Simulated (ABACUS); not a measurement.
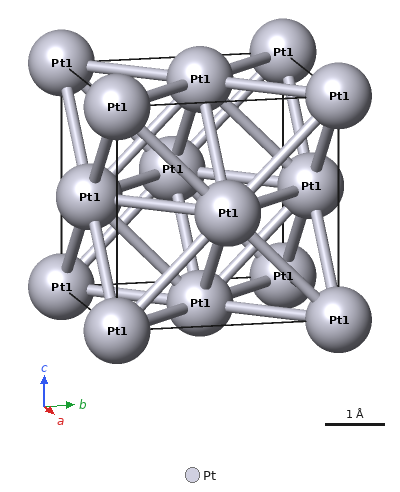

Figure 1. The starting structure (ball-and-stick view of the cell 4 times as large as that of the calculation, set on its symmetry axes, seen slightly off an axis; atoms are numbered from 1 in the order of the input).

## Run report: Pt, geometry relaxation (part 1 of 2)

System: Pt (Fm-3m, 1 atom in the cell).
Method: Kohn-Sham DFT of a periodic cell, SCAN, SG15 ONCV 1.2 PBE, no spin polarisation (ABACUS 3.10.1).

The structure derives from an entry of the Crystallography Open Database.

**The input**
```
INPUT_PARAMETERS
suffix              Pt
calculation         cell-relax
basis_type          pw
pseudo_dir          ./
symmetry            1
dft_functional      scan
ecutwfc             97
pseudo_rcut         10
nspin               1
nbands              13
ks_solver           dav
smearing_method     fd
smearing_sigma      0.00367493
scf_thr             1e-08
scf_nmax            100
mixing_type         broyden
mixing_beta         0.7
cal_force           1
cal_stress          1
mixing_tau          1
relax_nmax          60
force_thr_ev        0.01
relax_method        cg
out_stru            1
stress_thr          0.2
kpar                4
```

**File STRU**
```
ATOMIC_SPECIES
Pt 195.0840 Pt_ONCV_PBE-1.2.upf

LATTICE_CONSTANT
5.2404588053

LATTICE_VECTORS
0.0000000000 0.7071067812 0.7071067812
0.7071067812 0.0000000000 0.7071067812
0.7071067812 0.7071067812 0.0000000000

ATOMIC_POSITIONS
Cartesian

Pt
0.0
1
0.0000000000 0.0000000000 0.0000000000 1 1 1
```

**File KPT**
```
K_POINTS
0
Gamma
8 8 8 0 0 0
```

Hardware: 4 threads of Intel Xeon (Granite Rapids), 16 GiB of memory available, shared host.

Launched with:
```bash
OMP_NUM_THREADS=1 mpirun -np 4 abacus > log
```

**Log**
```
ABACUS v3.10.1

               Atomic-orbital Based Ab-initio Computation at UStc

 ------------------------------------------------------------------------------------

 READING GENERAL INFORMATION
                           global_out_dir = OUT.Pt/
                           global_in_card = INPUT
                               pseudo_dir = ./
                              orbital_dir =
                                    DSIZE = 4
                                    GSIZE = 1

 READING UNITCELL INFORMATION
                                    ntype = 1
                  lattice constant (Bohr) = 5.24046
              lattice constant (Angstrom) = 2.77313

 READING ATOM TYPE 1
                               atom label = Pt
                      L=0, number of zeta = 1
                      L=1, number of zeta = 1
                      L=2, number of zeta = 1
             number of atom for this type = 1

                        TOTAL ATOM NUMBER = 1
CARTESIAN COORDINATES ( UNIT =       5.240458805300 Bohr ).
    atom                   x                   y                   z     mag                  vx                  vy                  vz
tauc_Pt1            0.0000000000        0.0000000000        0.0000000000  0.0000        0.0000000000        0.0000000000        0.0000000000

                          Volume (Bohr^3) = 101.764
                             Volume (A^3) = 15.0798

 Lattice vectors: (Cartesian coordinate: in unit of a_0)
                   +0           +0.707107           +0.707107
            +0.707107                  +0           +0.707107
            +0.707107           +0.707107                  +0
 Reciprocal vectors: (Cartesian coordinate: in unit of 2 pi/a_0)
            -0.707107           +0.707107           +0.707107
            +0.707107           -0.707107           +0.707107
            +0.707107           +0.707107           -0.707107
 The esolver type has been set to : ksdft_pw

                PAO radial cut off (Bohr) = 10

 Read in pseudopotential file is Pt_ONCV_PBE-1.2.upf
                     pseudopotential type = NC
          exchange-correlation functional = PBE
                 nonlocal core correction = 0
                        valence electrons = 18
                                     lmax = 3
                           number of zeta = 0
                     number of projectors = 8
                           L of projector = 0
                           L of projector = 0
                           L of projector = 1
                           L of projector = 1
                           L of projector = 2
                           L of projector = 2
                           L of projector = 3
                           L of projector = 3
 XC functional updated to : scan
          exchange-correlation functional = SCAN
     initial pseudo atomic orbital number = 0

 SETUP THE ELECTRONS NUMBER
            electron number of element Pt = 18
      total electron number of element Pt = 18
            AUTOSET number of electrons:  = 18
                           occupied bands = 9
                                   NBANDS = 13
                                   NLOCAL = 9

%%%%%%%%%%%%%%%%%%%%%%%%%%%%%%%%%%%%%%%%%%%%%%%%%%%%%%%%%%%%%%%%%%%%%%%%%%%%%%%%%%%%%%%%%%%%%%%%%%%%%%%%%%
 Warning: the number of valence electrons in pseudopotential > 10 for Pt: [Xe] 4f14 5d9 6s1
 Pseudopotentials with additional electrons can yield (more) accurate outcomes, but may be less efficient.
 If you're confident that your chosen pseudopotential is appropriate, you can safely ignore this warning.
%%%%%%%%%%%%%%%%%%%%%%%%%%%%%%%%%%%%%%%%%%%%%%%%%%%%%%%%%%%%%%%%%%%%%%%%%%%%%%%%%%%%%%%%%%%%%%%%%%%%%%%%%%

 SETUP THE PLANE WAVE BASIS
 energy cutoff for charge/potential (unit:Ry) = 388
            fft grid for charge/potential = [ 36, 36, 36 ]
                        fft grid division = [ 1, 1, 1 ]
        big fft grid for charge/potential = [ 36, 36, 36 ]
                                     nbxx = 46656
                                     nrxx = 46656

 SETUP PLANE WAVES FOR CHARGE/POTENTIAL
                    number of plane waves = 13323
                         number of sticks = 745

 PARALLEL PW FOR CHARGE/POTENTIAL
     PROC   COLUMNS(POT)             PW
        1            745          13323
 --------------- sum -------------------
        1            745          13323
                            number of |g| = 182
                                  max |g| = 269.5
                                  min |g| = 0

----------- Double Check Mixing Parameters Begin ------------
mixing_type: broyden
mixing_beta: 0.7
mixing_gg0: 1
mixing_gg0_min: 0.1
mixing_ndim: 8
----------- Double Check Mixing Parameters End ------------

 LATTICE VECTORS: (CARTESIAN COORDINATE: IN UNIT OF A0)
                   +0           +0.707107           +0.707107
            +0.707107                  +0           +0.707107
            +0.707107           +0.707107                  +0
                       right hand lattice = 1
                                   NORM_A = 1
                                   NORM_B = 1
                                   NORM_C = 1
                           ALPHA (DEGREE) = 60
                           BETA  (DEGREE) = 60
                           GAMMA (DEGREE) = 60

 The lattice vectors have been changed (STRU_SIMPLE.cif)

(for optimal symmetric configuration:)
                             BRAVAIS TYPE = 3
                     BRAVAIS LATTICE NAME = 03. Cubic F (face-centered)
                                    ibrav = 3
                                    IBRAV = 3
                                  BRAVAIS = FACE CENTERED CUBIC
                       LATTICE CONSTANT A = 1.41421
Original cell was already a primitive cell.
                        ROTATION MATRICES = 48
              PURE POINT GROUP OPERATIONS = 48
                   SPACE GROUP OPERATIONS = 48
                              POINT GROUP = O_h
               POINT GROUP IN SPACE GROUP = O_h

 SETUP K-POINTS
                                    nspin = 1
                   Input type of k points = Monkhorst-Pack(Gamma)
                                   nkstot = 512
                       right hand lattice = 1
(for reciprocal lattice: )
                             BRAVAIS TYPE = 2
                     BRAVAIS LATTICE NAME = 02. Cubic I (body-centered)
                                    ibrav = 2
                       right hand lattice = 1
(for k-lattice: )
                             BRAVAIS TYPE = 2
                     BRAVAIS LATTICE NAME = 02. Cubic I (body-centered)
                                    ibrav = 2
                       right hand lattice = 1
                        ROTATION MATRICES = 48
                               nkstot_ibz = 29
K-POINTS REDUCTION ACCORDING TO SYMMETRY
     IBZ    DIRECT_X    DIRECT_Y    DIRECT_Z  WEIGHT  ibz2bz
       1  0.00000000  0.00000000  0.00000000  0.0020       0
       2  0.12500000  0.12500000  0.12500000  0.0156       1
       3  0.25000000  0.25000000  0.25000000  0.0156       2
       4  0.37500000  0.37500000  0.37500000  0.0156       3
       5  0.50000000  0.50000000  0.50000000  0.0078       4
       6  0.12500000  0.12500000  0.00000000  0.0117       9
       7  0.25000000  0.25000000  0.12500000  0.0469      10
       8  0.37500000  0.37500000  0.25000000  0.0469      11
       9  0.50000000  0.50000000  0.37500000  0.0469      12
      10  0.50000000  0.37500000  0.37500000  0.0469      13
      11  0.37500000  0.25000000  0.25000000  0.0469      14
      12  0.12500000  0.12500000  0.25000000  0.0234      15
      13  0.25000000  0.25000000  0.00000000  0.0117      18
      14  0.37500000  0.37500000  0.12500000  0.0469      19
      15  0.50000000  0.50000000  0.25000000  0.0469      20
      16 -0.37500000  0.37500000  0.37500000  0.0469      21
      17  0.50000000  0.25000000  0.25000000  0.0234      22
      18  0.37500000  0.37500000  0.00000000  0.0117      27
      19  0.50000000  0.50000000  0.12500000  0.0469      28
      20 -0.25000000  0.37500000  0.37500000  0.0234      29
      21  0.50000000  0.50000000  0.00000000  0.0059      36
      22  0.37500000  0.25000000  0.12500000  0.0469      83
      23  0.50000000  0.37500000  0.25000000  0.0938      84
      24  0.50000000  0.37500000 -0.37500000  0.0469      85
      25  0.50000000  0.37500000  0.12500000  0.0469      92
      26  0.50000000  0.37500000 -0.25000000  0.0938      93
      27 -0.37500000  0.37500000  0.25000000  0.0469      94
      28 -0.12500000  0.50000000  0.37500000  0.0234     101
      29  0.50000000  0.25000000 -0.25000000  0.0117     166

                               nkstot now = 29
[... K-POINTS DIRECT COORDINATES: 29 rows ...]

           k-point number in this process = 8
       minimum distributed K point number = 7
[... stars of the k points ...]

[... K-POINTS CARTESIAN COORDINATES: 8 rows ...]

[... K-POINTS DIRECT COORDINATES: 8 rows ...]

 SETUP PLANE WAVES FOR WAVE FUNCTIONS
     energy cutoff for wavefunc (unit:Ry) = 97
              fft grid for wave functions = [ 36, 36, 36 ]
                    number of plane waves = 2085
                         number of sticks = 211

 PARALLEL PW FOR WAVE FUNCTIONS
     PROC   COLUMNS(POT)             PW
        1            211           2085
 --------------- sum -------------------
        1            211           2085

 SETUP NONLOCAL PSEUDOPOTENTIALS IN PLANE WAVE BASIS
 Pt non-local projectors:
 projector 1 L=0
 projector 2 L=0
 projector 3 L=1
 projector 4 L=1
 projector 5 L=2
 projector 6 L=2
 projector 7 L=3
 projector 8 L=3
      TOTAL NUMBER OF NONLOCAL PROJECTORS = 32

 Init Non-Local PseudoPotential table :
 Init Non-Local-Pseudopotential done.

                                     npwx = 1676

 -------------------------------------------
 STEP OF RELAXATION : 1
 -------------------------------------------
                                 init_chg = atomic

 PW ALGORITHM --------------- ION=   1  ELEC=   1--------------------------------
 Notice: Threshold on eigenvalues was too large.
 hsover_error=0.18 > DRHO=0.0118863
 Origin diag ethr = 0.01
 New diag ethr = 6.60353e-05

 Density error is 0.00699248763201
                          Error Threshold = 6.60352503204e-05
----------------------------------------------------------
     Energy           Rydberg                 eV
----------------------------------------------------------
 E_KohnSham     -242.5238442976      -3299.7061833120
 E_Harris       -242.8507659179      -3304.1541801475
 E_Fermi        1.7115066861         23.2862430956
----------------------------------------------------------

 PW ALGORITHM --------------- ION=   1  ELEC=   2--------------------------------

 Density error is 0.00168258654284
                          Error Threshold = 3.88471535112e-05
----------------------------------------------------------
     Energy           Rydberg                 eV
----------------------------------------------------------
 E_KohnSham     -242.5430860496      -3299.9679807791
 E_Harris       -242.3839513272      -3297.8028418042
 E_Fermi        1.6966266509         23.0837898313
----------------------------------------------------------

 PW ALGORITHM --------------- ION=   1  ELEC=   3--------------------------------

 Density error is 0.000534703312918
                          Error Threshold = 9.3477030158e-06
----------------------------------------------------------
     Energy           Rydberg                 eV
----------------------------------------------------------
 E_KohnSham     -242.5508997685      -3300.0742918784
 E_Harris       -242.6384129483      -3301.2649697737
 E_Fermi        1.7007061316         23.1392940138
----------------------------------------------------------

 PW ALGORITHM --------------- ION=   1  ELEC=   4--------------------------------

 Density error is 6.77692535455e-05
                          Error Threshold = 2.97057396066e-06
----------------------------------------------------------
     Energy           Rydberg                 eV
----------------------------------------------------------
 E_KohnSham     -242.5523171235      -3300.0935759819
 E_Harris       -242.4705827781      -3298.9815231629
 E_Fermi        1.6953104398         23.0658818605
----------------------------------------------------------

 PW ALGORITHM --------------- ION=   1  ELEC=   5--------------------------------

 Density error is 4.4957708902e-06
                          Error Threshold = 3.76495853031e-07
----------------------------------------------------------
     Energy           Rydberg                 eV
----------------------------------------------------------
 E_KohnSham     -242.5524202751      -3300.0949794326
 E_Harris       -242.5534614406      -3300.1091452156
 E_Fermi        1.6976457591         23.0976555094
----------------------------------------------------------

 PW ALGORITHM --------------- ION=   1  ELEC=   6--------------------------------

 Density error is 7.81964722249e-07
                          Error Threshold = 2.49765049455e-08
```
